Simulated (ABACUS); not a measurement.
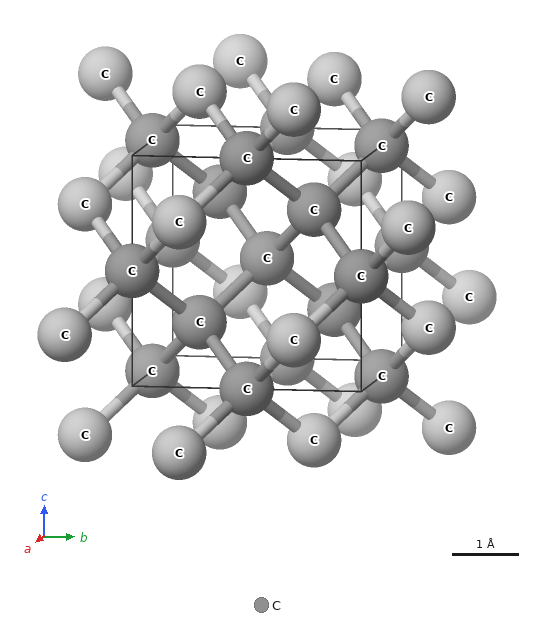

Figure 1. The structure as given in the input (ball-and-stick view of the cell 4 times as large as that of the calculation, set on its symmetry axes, seen slightly off an axis; neighbours outside the cell are drawn fainter).

# Band-structure run of C

The run: band-structure run of C (2 atoms in the cell). Method and program: Kohn-Sham DFT of a periodic cell, BP86, PseudoDojo NC SR 0.4.1 PBE standard, no spin polarisation (ABACUS 3.10.1).

The structure derives from an entry of the Crystallography Open Database. It belongs to a series of runs on one base structure; here: bands on the converged density.

## Input
```
INPUT_PARAMETERS
suffix              C
calculation         nscf
basis_type          pw
pseudo_dir          ./
symmetry            -1
dft_functional      GGA_X_B88+GGA_C_P86
ecutwfc             82.0
pseudo_rcut         10
nspin               1
nbands              14
ks_solver           dav
smearing_method     fd
smearing_sigma      0.00367493
scf_thr             1e-08
scf_nmax            100
mixing_type         broyden
mixing_beta         0.7
init_chg            file
pw_diag_thr         1e-07
out_band            1
kpar                4
```

## File STRU
```
ATOMIC_SPECIES
C 12.0110 C.upf

LATTICE_CONSTANT
1.8897261246

LATTICE_VECTORS
-1.7833700000 0.0000000000 1.7833700000
0.0000000000 1.7833700000 1.7833700000
-1.7833700000 1.7833700000 0.0000000000

ATOMIC_POSITIONS
Direct

C
0.0
2
0.2500000000 0.2500000000 0.2500000000 1 1 1
0.5000000000 0.5000000000 0.5000000000 1 1 1
```

## File KPT
```
K_POINTS
12
Line
0.00000000 0.00000000 0.00000000 10 // G
0.50000000 0.00000000 0.50000000 10 // X
0.50000000 0.25000000 0.75000000 10 // W
0.37500000 0.37500000 0.75000000 10 // K
0.00000000 0.00000000 0.00000000 10 // G
0.50000000 0.50000000 0.50000000 10 // L
0.62500000 0.25000000 0.62500000 10 // U
0.50000000 0.25000000 0.75000000 10 // W
0.50000000 0.50000000 0.50000000 10 // L
0.37500000 0.37500000 0.75000000 1 // K
0.62500000 0.25000000 0.62500000 10 // U
0.50000000 0.00000000 0.50000000 1 // X
```

Hardware: 4 threads of Intel Xeon (Sapphire Rapids), 16 GiB of memory available, shared host.

Run as:
```bash
OMP_NUM_THREADS=1 mpirun -np 4 abacus > log
```

## Log
```
ABACUS v3.10.1

               Atomic-orbital Based Ab-initio Computation at UStc

 ------------------------------------------------------------------------------------

 READING GENERAL INFORMATION
                           global_out_dir = OUT.C/
                           global_in_card = INPUT
                               pseudo_dir = ./
                              orbital_dir =
                                    DSIZE = 4
                                    GSIZE = 1

 READING UNITCELL INFORMATION
                                    ntype = 1
                  lattice constant (Bohr) = 1.88973
              lattice constant (Angstrom) = 1

 READING ATOM TYPE 1
                               atom label = C
                      L=0, number of zeta = 1
                      L=1, number of zeta = 1
                      L=2, number of zeta = 1
             number of atom for this type = 2

                        TOTAL ATOM NUMBER = 2
DIRECT COORDINATES
    atom                   x                   y                   z     mag                  vx                  vy                  vz
taud_C1            0.2500000000        0.2500000000        0.2500000000  0.0000        0.0000000000        0.0000000000        0.0000000000
taud_C2            0.5000000000        0.5000000000        0.5000000000  0.0000        0.0000000000        0.0000000000        0.0000000000

                          Volume (Bohr^3) = 76.551
                             Volume (A^3) = 11.3437

 Lattice vectors: (Cartesian coordinate: in unit of a_0)
             -1.78337                  +0            +1.78337
                   +0            +1.78337            +1.78337
             -1.78337            +1.78337                  +0
 Reciprocal vectors: (Cartesian coordinate: in unit of 2 pi/a_0)
            -0.280368           -0.280368           +0.280368
            +0.280368           +0.280368           +0.280368
            -0.280368           +0.280368           -0.280368
 The esolver type has been set to : ksdft_pw

                PAO radial cut off (Bohr) = 10

 Read in pseudopotential file is C.upf
                     pseudopotential type = NC
          exchange-correlation functional = PBE
                 nonlocal core correction = 1
                        valence electrons = 4
                                     lmax = 1
                           number of zeta = 2
                     number of projectors = 4
                           L of projector = 0
                           L of projector = 0
                           L of projector = 1
                           L of projector = 1
 XC functional updated to : GGA_X_B88+GGA_C_P86
          exchange-correlation functional = GGA_X_B88+GGA_C_P86
     initial pseudo atomic orbital number = 8

 SETUP THE ELECTRONS NUMBER
             electron number of element C = 4
       total electron number of element C = 8
            AUTOSET number of electrons:  = 8
                           occupied bands = 4
                                   NBANDS = 14
                                   NLOCAL = 18

 SETUP THE PLANE WAVE BASIS
 energy cutoff for charge/potential (unit:Ry) = 328
            fft grid for charge/potential = [ 27, 27, 27 ]
                        fft grid division = [ 1, 1, 1 ]
        big fft grid for charge/potential = [ 27, 27, 27 ]
                                     nbxx = 19683
                                     nrxx = 19683

 SETUP PLANE WAVES FOR CHARGE/POTENTIAL
                    number of plane waves = 7727
                         number of sticks = 511

 PARALLEL PW FOR CHARGE/POTENTIAL
     PROC   COLUMNS(POT)             PW
        1            511           7727
 --------------- sum -------------------
        1            511           7727
                            number of |g| = 128
                                  max |g| = 29.556
                                  min |g| = 0

----------- Double Check Mixing Parameters Begin ------------
mixing_type: broyden
mixing_beta: 0.7
mixing_gg0: 1
mixing_gg0_min: 0.1
mixing_ndim: 8
----------- Double Check Mixing Parameters End ------------

 SETUP K-POINTS
                                    nspin = 1
                                   nkstot = 102
K-POINTS DIRECT COORDINATES
 KPOINTS    DIRECT_X    DIRECT_Y    DIRECT_Z  WEIGHT
       1  0.00000000  0.00000000  0.00000000  1.0000
       2  0.05000000  0.00000000  0.05000000  1.0000
       3  0.10000000  0.00000000  0.10000000  1.0000
       4  0.15000000  0.00000000  0.15000000  1.0000
       5  0.20000000  0.00000000  0.20000000  1.0000
       6  0.25000000  0.00000000  0.25000000  1.0000
       7  0.30000000  0.00000000  0.30000000  1.0000
       8  0.35000000  0.00000000  0.35000000  1.0000
       9  0.40000000  0.00000000  0.40000000  1.0000
      10  0.45000000  0.00000000  0.45000000  1.0000
      11  0.50000000  0.00000000  0.50000000  1.0000
      12  0.50000000  0.02500000  0.52500000  1.0000
      13  0.50000000  0.05000000  0.55000000  1.0000
      14  0.50000000  0.07500000  0.57500000  1.0000
      15  0.50000000  0.10000000  0.60000000  1.0000
      16  0.50000000  0.12500000  0.62500000  1.0000
      17  0.50000000  0.15000000  0.65000000  1.0000
      18  0.50000000  0.17500000  0.67500000  1.0000
      19  0.50000000  0.20000000  0.70000000  1.0000
      20  0.50000000  0.22500000  0.72500000  1.0000
      21  0.50000000  0.25000000  0.75000000  1.0000
      22  0.48750000  0.26250000  0.75000000  1.0000
      23  0.47500000  0.27500000  0.75000000  1.0000
      24  0.46250000  0.28750000  0.75000000  1.0000
      25  0.45000000  0.30000000  0.75000000  1.0000
      26  0.43750000  0.31250000  0.75000000  1.0000
      27  0.42500000  0.32500000  0.75000000  1.0000
      28  0.41250000  0.33750000  0.75000000  1.0000
      29  0.40000000  0.35000000  0.75000000  1.0000
      30  0.38750000  0.36250000  0.75000000  1.0000
[... 72 further k points ...]

           k-point number in this process = 26
       minimum distributed K point number = 25

[... K-POINTS CARTESIAN COORDINATES: 26 rows ...]

[... K-POINTS DIRECT COORDINATES: 26 rows ...]

 SETUP PLANE WAVES FOR WAVE FUNCTIONS
     energy cutoff for wavefunc (unit:Ry) = 82
              fft grid for wave functions = [ 27, 27, 27 ]
                    number of plane waves = 1363
                         number of sticks = 163

 PARALLEL PW FOR WAVE FUNCTIONS
     PROC   COLUMNS(POT)             PW
        1            163           1363
 --------------- sum -------------------
        1            163           1363

 SETUP NONLOCAL PSEUDOPOTENTIALS IN PLANE WAVE BASIS
 C non-local projectors:
 projector 1 L=0
 projector 2 L=0
 projector 3 L=1
 projector 4 L=1
      TOTAL NUMBER OF NONLOCAL PROJECTORS = 16

 Init Non-Local PseudoPotential table :
 Init Non-Local-Pseudopotential done.

                                     npwx = 982

 Make real space PAO into reciprocal space.
       max mesh points in Pseudopotential = 1001
     dq(describe PAO in reciprocal space) = 0.01
                                    max q = 1091

 number of pseudo atomic orbitals for C is 2
WARNING: norm of atomic wavefunction # 2 of atomic type C is 0.999989, renormalized

 -------------------------------------------
 NONSELF-CONSISTENT
 -------------------------------------------
                                 init_chg = file
 try to read charge from file
 Read in the charge density: OUT.C//C-CHARGE-DENSITY.restart

 PW ALGORITHM --------------- ION=   1  ELEC=   1--------------------------------
 k(1/102) Iter steps (avg)=10 threshold=1e-07
 k(2/102) Iter steps (avg)=9 threshold=1e-07
 k(3/102) Iter steps (avg)=9 threshold=1e-07
 k(4/102) Iter steps (avg)=11 threshold=1e-07
 k(5/102) Iter steps (avg)=13 threshold=1e-07
 k(6/102) Iter steps (avg)=15 threshold=1e-07
 k(7/102) Iter steps (avg)=17 threshold=1e-07
 k(8/102) Iter steps (avg)=18 threshold=1e-07
 k(9/102) Iter steps (avg)=23 threshold=1e-07
 k(10/102) Iter steps (avg)=16 threshold=1e-07
 k(11/102) Iter steps (avg)=12 threshold=1e-07
 k(12/102) Iter steps (avg)=14 threshold=1e-07
 k(13/102) Iter steps (avg)=14 threshold=1e-07
 k(14/102) Iter steps (avg)=14 threshold=1e-07
 k(15/102) Iter steps (avg)=16 threshold=1e-07
 k(16/102) Iter steps (avg)=16 threshold=1e-07
 k(17/102) Iter steps (avg)=17 threshold=1e-07
 k(18/102) Iter steps (avg)=18 threshold=1e-07
 k(19/102) Iter steps (avg)=19 threshold=1e-07
 k(20/102) Iter steps (avg)=20 threshold=1e-07
 k(21/102) Iter steps (avg)=19 threshold=1e-07
 k(22/102) Iter steps (avg)=20 threshold=1e-07
 k(23/102) Iter steps (avg)=19 threshold=1e-07
 k(24/102) Iter steps (avg)=17 threshold=1e-07
 k(25/102) Iter steps (avg)=17 threshold=1e-07
 k(26/102) Iter steps (avg)=17 threshold=1e-07
[... levels at 26 k points of this process ...]

 Density error is 0.00000000000
                          Error Threshold = 1.00000000000e-07
----------------------------------------------------------
     Energy           Rydberg                 eV
----------------------------------------------------------
 E_KohnSham     -24.1889678899       -329.1077920422
 E_KS(sigma->0) -24.1889678899       -329.1077920421
 E_Harris       -24.1889678899       -329.1077920422
 E_band         2.5106115377         34.1586223766
 E_one_elec     8.1968449859         111.5237974310
 E_Hartree      1.9453581354         26.4679552916
 E_xc           -8.7564825079        -119.1380565446
 E_Ewald        -25.5746885033       -347.9614882202
 E_entropy(-TS) -0.0000000000        -0.0000000000
 E_descf        0.0000000000         0.0000000000
 E_exx          0.0000000000         0.0000000000
 E_Fermi        1.2128560919         16.5017537042
----------------------------------------------------------

 charge density convergence is achieved
 final etot is -329.10779204 eV
 EFERMI = 16.501753704 eV

 STATE ENERGY(eV) AND OCCUPATIONS    NSPIN == 1
 1/26 kpoint (Cartesian) = 0.0000 0.0000 0.0000 (941 pws)
       1       -8.14247      0.0196078
       2        13.3018      0.0196078
       3        13.3018      0.0196078
       4        13.3018      0.0196078
       5        18.9548    9.66732e-24
       6        18.9548    9.66718e-24
       7        18.9548    9.66708e-24
       8        26.6335        0.00000
       9        32.6559        0.00000
      10        40.2429        0.00000
      11        40.2429        0.00000
      12        41.0012        0.00000
      13        41.0012        0.00000
      14        41.0012        0.00000

 2/26 kpoint (Cartesian) = -0.028037 0.0000 0.0000 (941 pws)
       1       -8.05028      0.0196078
       2        12.9356      0.0196078
       3        12.9356      0.0196078
       4        13.0757      0.0196078
       5        18.8828    4.08257e-23
       6        19.3999    1.31709e-27
       7        19.3999    1.31707e-27
       8        26.7001        0.00000
       9        32.8175        0.00000
      10        37.7018        0.00000
      11        40.3600        0.00000
      12        41.2180        0.00000
      13        41.2180        0.00000
      14        43.2762        0.00000

 3/26 kpoint (Cartesian) = -0.056074 0.0000 0.0000 (937 pws)
       1       -7.77417      0.0196078
       2        12.0825      0.0196078
       3        12.0825      0.0196078
       4        12.4328      0.0196078
       5        18.6849    2.13585e-21
       6        20.4871    4.74283e-37
       7        20.4871    4.74275e-37
       8        26.7489        0.00000
       9        33.2742        0.00000
      10        35.1986        0.00000
      11        40.7114        0.00000
      12        41.8647        0.00000
      13        41.8647        0.00000
      14        45.0234        0.00000

 4/26 kpoint (Cartesian) = -0.084110 0.0000 0.0000 (950 pws)
       1       -7.31551      0.0196078
       2        11.0758      0.0196078
       3        11.0758      0.0196078
       4        11.4529      0.0196078
       5        18.4070    5.54061e-19
       6        21.8763    4.06793e-49
       7        21.8763    4.06786e-49
       8        26.3551    5.09381e-88
       9        33.5939        0.00000
      10        33.9494        0.00000
      11        41.2970        0.00000
      12        42.9265        0.00000
      13        42.9265        0.00000
      14        46.2773        0.00000

 5/26 kpoint (Cartesian) = -0.11215 0.0000 0.0000 (966 pws)
       1       -6.67679      0.0196078
       2        10.0855      0.0196078
       3        10.0855      0.0196078
       4        10.2181      0.0196078
       5        18.1051    2.32145e-16
       6        23.3867    3.09314e-62
       7        23.3867    3.09313e-62
       8        25.2209    3.62455e-78
       9        33.1570        0.00000
      10        34.7369        0.00000
      11        42.1168        0.00000
      12        44.3643        0.00000
      13        44.3643        0.00000
      14        47.5872        0.00000

 6/26 kpoint (Cartesian) = -0.14018 0.0000 0.0000 (982 pws)
       1       -5.86186      0.0196078
       2        8.79306      0.0196078
       3        9.18848      0.0196078
       4        9.18848      0.0196078
       5        17.8316    5.51859e-14
       6        23.6657    1.16625e-64
       7        24.9248    1.35059e-75
       8        24.9248    1.35059e-75
       9        33.5055        0.00000
      10        35.5180        0.00000
      11        43.1706        0.00000
      12        46.0651        0.00000
      13        46.0651        0.00000
      14        49.1830        0.00000

[... levels at 20 further k points ...]

 --------------------------------------------
 !FINAL_ETOT_IS -329.1077920421624 eV
 --------------------------------------------

 Output bands in file: OUT.C/BANDS_1.dat
```

## Standard output
```
ABACUS v3.10.1

               Atomic-orbital Based Ab-initio Computation at UStc

 dft_functional readin is: GGA_X_B88+GGA_C_P86
 dft_functional in pseudopot file is: PBE
 Please make sure this is what you need
 UNIFORM GRID DIM        : 27 * 27 * 27
 UNIFORM GRID DIM(BIG)   : 27 * 27 * 27
func,idGGA_X_B88 106
func,idGGA_C_P86 132
 ---------------------------------------------------------
 ---------------------------------------------------------
 SPIN    KPOINTS         PROCESSORS  THREADS
 1       102             4           4
 ---------------------------------------------------------
 Use plane wave basis
 ---------------------------------------------------------
 ELEMENT NATOM       XC
 C       2
 ---------------------------------------------------------
 Initial plane wave basis and FFT box
 ---------------------------------------------------------
 -------------------------------------------
 NONSELF-CONSISTENT :
 -------------------------------------------
 START CHARGE      : file
 ITER       ETOT/eV          EDIFF/eV         DRHO     TIME/s
 DA1     -3.29107792e+02   0.00000000e+00   0.0000e+00   1.57
```

## Key numbers

```tsv
quantity	value
outcome	converged
space group (tolerance 0.01 Å)	Fd-3m (227)
electrons treated	8
Fermi energy of the self-consistent step	16.187 eV
gap on the band path	4.23 eV
wall time	1.9 s (CPU time 7.2 s)
peak memory	0.36 GiB
```
